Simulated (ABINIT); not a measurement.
# How the form of the self-energy moves the gap of NaF (Villiaumite), part 2 of 2

Wanted: the gap of NaF (Villiaumite) under several approximations, with cost.

ABINIT 10.8.3.22 (patched build); PBEsol and many-body steps on it, plane waves. Known limits of the many-body steps: not at the basis limit; coarse k mesh.

So far. Step 6 (G0W0, von der Linden-Horsch plasmon pole): Against G0W0 in ABINIT (4×4×4 mesh, 42 bands, screening to 152.4 eV, Godby-Needs plasmon pole), the gap moves by +0.271 eV. Step 7 (G0W0, Engel-Farid plasmon pole): Against G0W0 in ABINIT (4×4×4 mesh, 42 bands, screening to 152.4 eV, Godby-Needs plasmon pole), the gap moves by +0.028 eV.

### 8. One-shot SEX

This step: one-shot SEX on PBEsol, plane waves, norm-conserving pseudopotentials.

File run.abi:

```
acell 3*1.0 Angstrom
rprim 
  -0.000000000000 2.320000000000 2.320000000000
  2.320000000000 -0.000000000000 2.320000000000
  2.320000000000 2.320000000000 -0.000000000000
ntypat 2
znucl 11 9
natom 2
typat 1 2
xred 
  0.000000000000 0.000000000000 0.000000000000
  0.500000000000 0.500000000000 0.500000000000
pp_dirpath "pseudos"
pseudos "Na.upf, F.upf"
ecut 38
ngkpt 4 4 4
nshiftk 1
shiftk 0 0 0
kptopt 1
chksymbreak 0
istwfk *1
occopt 1
irdwfk 1
optdriver 4
nband 42
gwcalctyp 6
ecutsigx 38
symsigma 1
nkptgw 1
kptgw 
  0.0000000000 0.0000000000 0.0000000000
bdgw 
  6 12
ecuteps 5.6
irdscr 1
indata_prefix "in"
outdata_prefix "out"
tmpdata_prefix "tmp"
```

Launch:

```
abinit run.abi > log
```

Numbers of over 12 decimals in the logs are rounded to 6 here.

The program printed:

```text
.Version 10.8.3.22 of ABINIT. v10.8.2 released Aug 2026.

 Symmetries : space group Fm -3 m (#225); Bravais cF (face-center cubic)
[... echo of the input left out ...]
== DATASET  1 ==================================================================
-   mpi_nproc: 1, omp_nthreads: -1 (-1 if OMP is not activated)

--- !DatasetInfo
iteration_state: {dtset: 1, }
dimensions: {natom: 2, nkpt: 8, mband: 42, nsppol: 1, nspinor: 1, nspden: 1, mpw: 1917, }
cutoff_energies: {ecut:  38.0, pawecutdg:  -1.0, }
[...]
10  17.416  -7.362  -2.141   0.518   1.000   0.000  -1.623   5.738  23.155
       11  17.416  -7.362  -2.141   0.518   1.000   0.000  -1.623   5.738  23.155
       12  17.416  -7.362  -2.141   0.518   1.000   0.000  -1.623   5.738  23.155

== END DATASET(S) ==============================================================
================================================================================

 -outvars: echo values of variables after computation  --------
           etotal      0.0000000000E+00
            nband          42
             nkpt           8
          spgroup         225
 [... the other variables as echoed above ...]

 Calculation completed.
```

It took 1.7 s on 1 MPI rank of Arm Neoverse V2, shared host; peak memory 0.14 GiB.

This step gave:

```
quasiparticle gap on the points computed              : 7.689 eV
starting gap on the mesh                              : 6.181 eV
k of the valence top                                  : 0, 0, 0
k of the conduction bottom                            : 0, 0, 0
least direct quasiparticle gap on the computed points : 7.689 eV
```

Against G0W0 in ABINIT (4×4×4 mesh, 42 bands, screening to 152.4 eV, Godby-Needs plasmon pole), the gap moves by −2.750 eV.

### 9. One-shot COHSEX

This step: one-shot COHSEX on PBEsol, plane waves, norm-conserving pseudopotentials.

Changes to run.abi since step 8:

```diff
@@ -25,3 +25,3 @@
 nband 42
-gwcalctyp 6
+gwcalctyp 7
 ecutsigx 38
```

Launch:

```
abinit run.abi > log
```

The program printed:

```text
.Version 10.8.3.22 of ABINIT. v10.8.2 released Aug 2026.

 Symmetries : space group Fm -3 m (#225); Bravais cF (face-center cubic)
[... echo of the input left out ...]
== DATASET  1 ==================================================================
-   mpi_nproc: 1, omp_nthreads: -1 (-1 if OMP is not activated)

--- !DatasetInfo
iteration_state: {dtset: 1, }
dimensions: {natom: 2, nkpt: 8, mband: 42, nsppol: 1, nspinor: 1, nspden: 1, mpw: 1917, }
cutoff_energies: {ecut:  38.0, pawecutdg:  -1.0, }
[...]
10  17.416  -7.362  -2.141  -3.721   1.000   0.000  -5.862   1.499  18.916
       11  17.416  -7.362  -2.141  -3.721   1.000   0.000  -5.862   1.499  18.916
       12  17.416  -7.362  -2.141  -3.721   1.000   0.000  -5.862   1.499  18.916

== END DATASET(S) ==============================================================
================================================================================

 -outvars: echo values of variables after computation  --------
           etotal      0.0000000000E+00
            nband          42
             nkpt           8
          spgroup         225
 [... the other variables as echoed above ...]

 Calculation completed.
```

The job ended after 1.8 s (1 MPI rank; peak memory 0.14 GiB).

Numbers from this step:

```yaml
quasiparticle_gap_on_the_points_computed: 12.45 eV
starting_gap_on_the_mesh: 6.181 eV
k_of_the_valence_top: 0, 0, 0
k_of_the_conduction_bottom: 0, 0, 0
least_direct_quasiparticle_gap_on_the_computed_points: 12.45 eV
```

Against G0W0 in ABINIT (4×4×4 mesh, 42 bands, screening to 152.4 eV, Godby-Needs plasmon pole), the gap moves by +2.009 eV.

### 10. One-shot Hartree-Fock

This step: one-shot Hartree-Fock on PBEsol, plane waves, norm-conserving pseudopotentials.

Changes to run.abi since step 9:

```diff
@@ -24,4 +24,4 @@
 optdriver 4
-nband 42
-gwcalctyp 7
+nband 12
+gwcalctyp 5
 ecutsigx 38
@@ -33,4 +33,4 @@
   6 12
-ecuteps 5.6
-irdscr 1
+ixc_sigma 40
+fftgw 31
 indata_prefix "in"
```

Launch:

```
abinit run.abi > log
```

The program printed:

```text
.Version 10.8.3.22 of ABINIT. v10.8.2 released Aug 2026.

 Symmetries : space group Fm -3 m (#225); Bravais cF (face-center cubic)
[... echo of the input left out ...]
== DATASET  1 ==================================================================
-   mpi_nproc: 1, omp_nthreads: -1 (-1 if OMP is not activated)

--- !DatasetInfo
iteration_state: {dtset: 1, }
dimensions: {natom: 2, nkpt: 8, mband: 12, nsppol: 1, nspinor: 1, nspden: 1, mpw: 1917, }
cutoff_energies: {ecut:  38.0, pawecutdg:  -1.0, }
[...]
10  17.416  -7.362  -2.141   0.000   1.000   0.000  -2.141   5.221  22.637
       11  17.416  -7.362  -2.141   0.000   1.000   0.000  -2.141   5.221  22.637
       12  17.416  -7.362  -2.141   0.000   1.000   0.000  -2.141   5.221  22.637

== END DATASET(S) ==============================================================
================================================================================

 -outvars: echo values of variables after computation  --------
           etotal      0.0000000000E+00
            nband          12
             nkpt           8
          spgroup         225
 [... the other variables as echoed above ...]

 Calculation completed.
```

Run time: 1.6 s. Hardware: 1 MPI rank; peak memory 0.13 GiB.

This step gave:

* quasiparticle gap on the points computed: 18.38 eV
* starting gap on the mesh: 6.181 eV
* k of the valence top: 0, 0, 0
* k of the conduction bottom: 0, 0, 0
* least direct quasiparticle gap on the computed points: 18.38 eV

Against G0W0 in ABINIT (4×4×4 mesh, 42 bands, screening to 152.4 eV, Godby-Needs plasmon pole), the gap moves by +7.936 eV.

### 11. Screening, 4×4×4 mesh, 42 bands, screening to 152.4 eV

This step: RPA screening on PBEsol, plane waves, norm-conserving pseudopotentials.

Changes to run.abi since step 10:

```diff
@@ -23,14 +23,14 @@
 irdwfk 1
-optdriver 4
-nband 12
-gwcalctyp 5
-ecutsigx 38
-symsigma 1
-nkptgw 1
-kptgw 
-  0.0000000000 0.0000000000 0.0000000000
-bdgw 
-  6 12
-ixc_sigma 40
-fftgw 31
+optdriver 3
+nband 42
+ecuteps 5.6
+inclvkb 2
+awtr 1
+symchi 1
+gwcalctyp 2
+nfreqre 16
+freqremax 40 eV
+nfreqim 8
+spmeth 1
+nomegasf 120
 indata_prefix "in"
```

Launch:

```
abinit run.abi > log
```

The program printed:

```text
.Version 10.8.3.22 of ABINIT. v10.8.2 released Aug 2026.

 Symmetries : space group Fm -3 m (#225); Bravais cF (face-center cubic)
[... echo of the input left out ...]
== DATASET  1 ==================================================================
-   mpi_nproc: 1, omp_nthreads: -1 (-1 if OMP is not activated)

--- !DatasetInfo
iteration_state: {dtset: 1, }
dimensions: {natom: 2, nkpt: 8, mband: 42, nsppol: 1, nspinor: 1, nspden: 1, mpw: 1917, }
cutoff_energies: {ecut:  38.0, pawecutdg:  -1.0, }
electrons: {nelect:   1.60000000E+01, charge:   0.00000000E+00, occopt:   1.00000000E+00, tsmear:   1.00000000E-02, }

 SCREENING: Calculation of the susceptibility and dielectric matrices

 Based on a program developped by R.W. Godby, V. Olevano, G. Onida, and L. Reining.
 Incorporated in ABINIT by V. Olevano, G.-M. Rignanese, and M. Torrent.
.Using double precision arithmetic ; gwpc =  8

[... cell and pseudopotentials left out ...]
--------------------------------------------------------------------------------

 ==== K-mesh for the wavefunctions ====
 Number of points in the irreducible wedge :     8
[... list of points left out ...]
 Together with 48 symmetry operations and time-reversal symmetry
 yields    64 points in the full Brillouin Zone.

 ==== Q-mesh for the screening function ====
 Number of points in the irreducible wedge :     8
[... list of points left out ...]
 Together with 48 symmetry operations and time-reversal symmetry
 yields    64 points in the full Brillouin Zone.

 setmesh: FFT mesh size selected  =    24x   24x   24
          total number of points  =        13824

 vcoul_init : cutoff-mode = AUXILIARY_FUNCTION
 q-points for optical limit:   1
     1)      0.000010    0.000020    0.000030

- screening: taking advantage of time-reversal symmetry
- Maximum band index for partially occupied states nbvw = 8
- Remaining bands to be divided among processors   nbcw = 34
- Number of bands treated by each node ~34

 Number of electrons calculated from density =   16.0000; Expected =   16.0000
 average of density, n =  0.094936
 r_s =    1.3599
 omega_plasma =   29.7215 [eV]

 calculating chi0 at frequencies [eV] :
  1    0.000000E+00    0.000000E+00
  2    2.666667E+00    0.000000E+00
  3    5.333333E+00    0.000000E+00
[...]
23    0.000000E+00    7.569542E+01
 24    0.000000E+00    1.065800E+02

--------------------------------------------------------------------------------
  q-point number  1        q = ( 0.000000, 0.000000, 0.000000) [r.l.u.]
--------------------------------------------------------------------------------
[... chi0 elements left out ...]
  [... further frequencies ...]

 No. of calculated frequencies >  15, stop printing
 For q-point:  0.000010 0.000020 0.000030
  dielectric constant =   1.8209
  dielectric constant without local fields =   1.9109

  Average fulfillment of the sum rule on Im[epsilon] for q-point    1 :     37.96  [%]
[... wings left out ...]
  q-point number  2        q = ( 0.250000, 0.000000, 0.000000) [r.l.u.]
--------------------------------------------------------------------------------
[... chi0 elements left out ...]
  [... further frequencies ...]

 No. of calculated frequencies >  15, stop printing
  Average fulfillment of the sum rule on Im[epsilon] for q-point    2 :     54.23  [%]

 [... 6 further q-points ...]
```

Elapsed: 15 s, on 1 MPI rank; peak memory 0.17 GiB.

Numbers from this step:

- ε∞ with local fields, on this mesh, along the program's q direction: 1.821
- the same without local fields: 1.911
- plasma frequency: 29.72 eV
- plane waves in the screening matrix: 113

### 12. G0W0, contour deformation

This step: G0W0 on PBEsol, plane waves, norm-conserving pseudopotentials.

Changes to run.abi since step 11:

```diff
@@ -23,14 +23,14 @@
 irdwfk 1
-optdriver 3
+optdriver 4
 nband 42
+gwcalctyp 2
+ecutsigx 38
+symsigma 1
+nkptgw 1
+kptgw 
+  0.0000000000 0.0000000000 0.0000000000
+bdgw 
+  6 12
 ecuteps 5.6
-inclvkb 2
-awtr 1
-symchi 1
-gwcalctyp 2
-nfreqre 16
-freqremax 40 eV
-nfreqim 8
-spmeth 1
-nomegasf 120
+irdscr 1
 indata_prefix "in"
```

Launch:

```
abinit run.abi > log
```

The program printed:

```text
.Version 10.8.3.22 of ABINIT. v10.8.2 released Aug 2026.

 Symmetries : space group Fm -3 m (#225); Bravais cF (face-center cubic)
[... echo of the input left out ...]
== DATASET  1 ==================================================================
-   mpi_nproc: 1, omp_nthreads: -1 (-1 if OMP is not activated)

--- !DatasetInfo
iteration_state: {dtset: 1, }
dimensions: {natom: 2, nkpt: 8, mband: 42, nsppol: 1, nspinor: 1, nspden: 1, mpw: 1917, }
cutoff_energies: {ecut:  38.0, pawecutdg:  -1.0, }
[...]
7  -1.485 -22.214 -30.057   4.696   0.801  -0.249 -24.734  -2.520  -4.005
[...]
12  17.416  -7.362  -2.141  -3.025   0.870  -0.150  -5.452   1.909  19.326
       12   0.000   0.000   0.000  -0.017   0.000   0.000  -0.015  -0.015  -0.015

== END DATASET(S) ==============================================================
================================================================================

 -outvars: echo values of variables after computation  --------
           etotal      0.0000000000E+00
            nband          42
             nkpt           8
          spgroup         225
 [... the other variables as echoed above ...]

 Calculation completed.
```

It took 2.8 s on 1 MPI rank; peak memory 0.19 GiB.

This step gave:

```yaml
g0w0_gap_on_the_points_computed: 10.38 eV
starting_gap_on_the_mesh: 6.181 eV
k_of_the_valence_top: 0, 0, 0
k_of_the_conduction_bottom: 0, 0, 0
least_direct_g0w0_gap_on_the_computed_points: 10.38 eV
```

Against G0W0 in ABINIT (4×4×4 mesh, 42 bands, screening to 152.4 eV, Godby-Needs plasmon pole), the gap moves by −0.059 eV.

### 13. Screening, 4×4×4 mesh, 42 bands, screening to 152.4 eV

This step: RPA screening on PBEsol, plane waves, norm-conserving pseudopotentials.

Changes to run.abi since step 12:

```diff
@@ -23,14 +23,11 @@
 irdwfk 1
-optdriver 4
+optdriver 3
 nband 42
-gwcalctyp 2
-ecutsigx 38
-symsigma 1
-nkptgw 1
-kptgw 
-  0.0000000000 0.0000000000 0.0000000000
-bdgw 
-  6 12
 ecuteps 5.6
-irdscr 1
+inclvkb 2
+awtr 1
+symchi 1
+gwcalctyp 1
+nfreqre 0
+nfreqim 16
 indata_prefix "in"
```

Launch:

```
abinit run.abi > log
```

The program printed:

```text
.Version 10.8.3.22 of ABINIT. v10.8.2 released Aug 2026.

 Symmetries : space group Fm -3 m (#225); Bravais cF (face-center cubic)
[... echo of the input left out ...]
== DATASET  1 ==================================================================
-   mpi_nproc: 1, omp_nthreads: -1 (-1 if OMP is not activated)

--- !DatasetInfo
iteration_state: {dtset: 1, }
dimensions: {natom: 2, nkpt: 8, mband: 42, nsppol: 1, nspinor: 1, nspden: 1, mpw: 1917, }
cutoff_energies: {ecut:  38.0, pawecutdg:  -1.0, }
[...]
No. of calculated frequencies >  15, stop printing
 For q-point:  0.000010 0.000020 0.000030
  dielectric constant =   1.8196
  dielectric constant without local fields =   1.9093

  Average fulfillment of the sum rule on Im[epsilon] for q-point    1 :     37.96  [%]
[... wings left out ...]
  q-point number  2        q = ( 0.250000, 0.000000, 0.000000) [r.l.u.]
--------------------------------------------------------------------------------
[... chi0 elements left out ...]
  [... further frequencies ...]

 No. of calculated frequencies >  15, stop printing
  Average fulfillment of the sum rule on Im[epsilon] for q-point    2 :     54.23  [%]

 [... 6 further q-points ...]
```

The job ended after 20 s (1 MPI rank; peak memory 0.15 GiB).

Numbers from this step:

```
ε∞ with local fields, on this mesh, along the program's q direction : 1.820
the same without local fields                                       : 1.909
plasma frequency                                                    : 29.72 eV
plane waves in the screening matrix                                 : 113
```

### 14. G0W0, analytic continuation

This step: G0W0 on PBEsol, plane waves, norm-conserving pseudopotentials.

Changes to run.abi since step 13:

```diff
@@ -23,11 +23,16 @@
 irdwfk 1
-optdriver 3
+optdriver 4
 nband 42
+gwcalctyp 1
+ecutsigx 38
+symsigma 1
+nkptgw 1
+kptgw 
+  0.0000000000 0.0000000000 0.0000000000
+bdgw 
+  6 12
 ecuteps 5.6
-inclvkb 2
-awtr 1
-symchi 1
-gwcalctyp 1
-nfreqre 0
-nfreqim 16
+irdscr 1
+nomegasi 12
+omegasimax 25 eV
 indata_prefix "in"
```

Launch:

```
abinit run.abi > log
```

The program printed:

```text
.Version 10.8.3.22 of ABINIT. v10.8.2 released Aug 2026.

 Symmetries : space group Fm -3 m (#225); Bravais cF (face-center cubic)
[... echo of the input left out ...]
== DATASET  1 ==================================================================
-   mpi_nproc: 1, omp_nthreads: -1 (-1 if OMP is not activated)

--- !DatasetInfo
iteration_state: {dtset: 1, }
dimensions: {natom: 2, nkpt: 8, mband: 42, nsppol: 1, nspinor: 1, nspden: 1, mpw: 1917, }
cutoff_energies: {ecut:  38.0, pawecutdg:  -1.0, }
[...]
7  -3.090 -22.214 -30.057   4.698   0.797  -0.254 -24.648  -2.435  -5.525
[...]
12  15.811  -7.362  -2.141  -2.913   0.904  -0.106  -5.292   2.070  17.881
       12   0.000   0.000   0.000  -0.068  -0.011  -0.013  -0.090  -0.090  -0.090

== END DATASET(S) ==============================================================
================================================================================

 -outvars: echo values of variables after computation  --------
           etotal      0.0000000000E+00
            nband          42
             nkpt           8
          spgroup         225
 [... the other variables as echoed above ...]

 Calculation completed.
```

Wall time 2.9 s (1 MPI rank); peak memory 0.18 GiB.

Numbers from this step:

```
G0W0 gap on the points computed              : 10.27 eV
starting gap on the mesh                     : 6.181 eV
k of the valence top                         : 0, 0, 0
k of the conduction bottom                   : 0, 0, 0
least direct G0W0 gap on the computed points : 10.27 eV
```

Against G0W0 in ABINIT (4×4×4 mesh, 42 bands, screening to 152.4 eV, Godby-Needs plasmon pole), the gap moves by −0.170 eV.

### 15. The runs together

Times are wall times on 1 MPI rank of Arm Neoverse V2, shared host, good to a factor of about two. A run's time includes the screening step that it read.

| run | mesh | bands | screening cutoff (eV) | DFT gap (eV) | gap on the mesh (eV) | direct (eV) | ε∞ used | time |
| --- | --- | --- | --- | --- | --- | --- | --- | --- |
| G0W0, Godby-Needs plasmon pole | 4×4×4 | 42 | 152.4 | 6.181 | 10.439 | 10.439 | 1.82 | 13 s |
| G0W0, Hybertsen-Louie plasmon pole | 4×4×4 | 42 | 152.4 | 6.181 | 11.363 | 11.363 | 1.82 | 13 s |
| G0W0, von der Linden-Horsch plasmon pole | 4×4×4 | 42 | 152.4 | 6.181 | 10.710 | 10.710 | 1.82 | 12 s |
| G0W0, Engel-Farid plasmon pole | 4×4×4 | 42 | 152.4 | 6.181 | 10.467 | 10.467 | 1.82 | 12 s |
| one-shot SEX | 4×4×4 | 42 | 152.4 | 6.181 | 7.689 | 7.689 | 1.82 | 11 s |
| one-shot COHSEX | 4×4×4 | 42 | 152.4 | 6.181 | 12.448 | 12.448 | 1.82 | 11 s |
| one-shot Hartree-Fock | 4×4×4 | - | - | 6.181 | 18.375 | 18.375 | - | 1.6 s |
| G0W0, contour deformation | 4×4×4 | 42 | 152.4 | 6.181 | 10.380 | 10.380 | 1.82 | 17 s |
| G0W0, analytic continuation | 4×4×4 | 42 | 152.4 | 6.181 | 10.269 | 10.269 | 1.82 | 23 s |

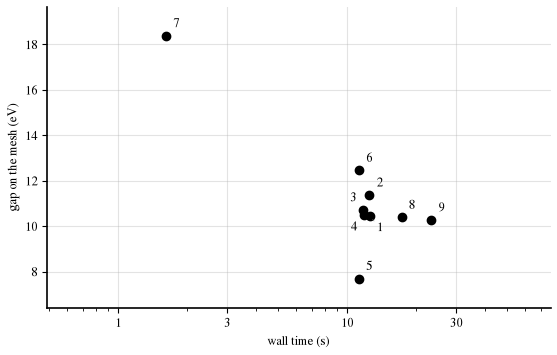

Result against wall time. Points are numbered: 1 G0W0, Godby-Needs plasmon ; 2 G0W0, Hybertsen-Louie plas; 3 G0W0, von der Linden-Horsc; 4 G0W0, Engel-Farid plasmon ; 5 one-shot SEX; 6 one-shot COHSEX; 7 one-shot Hartree-Fock; 8 G0W0, contour deformation; 9 G0W0, analytic continuatio.

### 16. Results

- G0W0, Godby-Needs plasmon pole: 10.439 eV
- G0W0, Hybertsen-Louie plasmon pole: 11.363 eV
- G0W0, von der Linden-Horsch plasmon pole: 10.710 eV
- G0W0, Engel-Farid plasmon pole: 10.467 eV
- one-shot SEX: 7.689 eV
- one-shot COHSEX: 12.448 eV
- one-shot Hartree-Fock: 18.375 eV
- G0W0, contour deformation: 10.380 eV
- G0W0, analytic continuation: 10.269 eV
- known limits: not at the basis limit; coarse k mesh

What this shows: G0W0, Hybertsen-Louie plasmon pole: +0.924 eV against G0W0, Godby-Needs plasmon pole. G0W0, von der Linden-Horsch plasmon pole: +0.271 eV against G0W0, Godby-Needs plasmon pole. G0W0, Engel-Farid plasmon pole: +0.028 eV against G0W0, Godby-Needs plasmon pole. One-shot SEX: −2.750 eV against G0W0, Godby-Needs plasmon pole. One-shot COHSEX: +2.009 eV against G0W0, Godby-Needs plasmon pole. One-shot Hartree-Fock: +7.936 eV against G0W0, Godby-Needs plasmon pole. G0W0, contour deformation: −0.059 eV against G0W0, Godby-Needs plasmon pole. G0W0, analytic continuation: −0.170 eV against G0W0, Godby-Needs plasmon pole. Bare exchange alone opens the gap to 18.38 eV; against G0W0, correlation takes back 7.94 eV. Static COHSEX lies above G0W0: it lacks the factor Z and overstates the Coulomb hole of the filled states. Bands and cutoff are finite, so the gap is not at the basis limit. The miss can reach some tenths of an eV and take either sign; the mesh is an error of its own. In the G0W0 runs levels were corrected at 1 k point alone, so a gap called «on the mesh» is the least over those, and an edge elsewhere would be missed. The 4×4×4 mesh is coarse for this cell, which bears on the long-range parts of exchange and screening.

[Paths, hosts, dates, memory and timing lines, banners, echoed tables and standing remarks are left out of the program output.]

[Logs are printed without paths, hosts, clocks, repeated set-up lines and the standing remarks that a program may print on its own settings, such as how far it seeks lower states.]

[Runs of the session that timed out or met a known fault of the program may be left out.]

[Hosts, paths, dates, database ids (printed as entryN), source tags and the programs' standing remarks are cut or masked in the printed files.]

[G0W0 gaps are taken among the corrected bands and points alone; a level outside them can change the order at an edge.]

[Where the unnamed code stands beside ABINIT at settings called matched, ABINIT's density can come from a denser mesh and the files from another edition; pairs whose starting gaps differed by over 0.03 eV were left out, so agreement reads better than it is.]
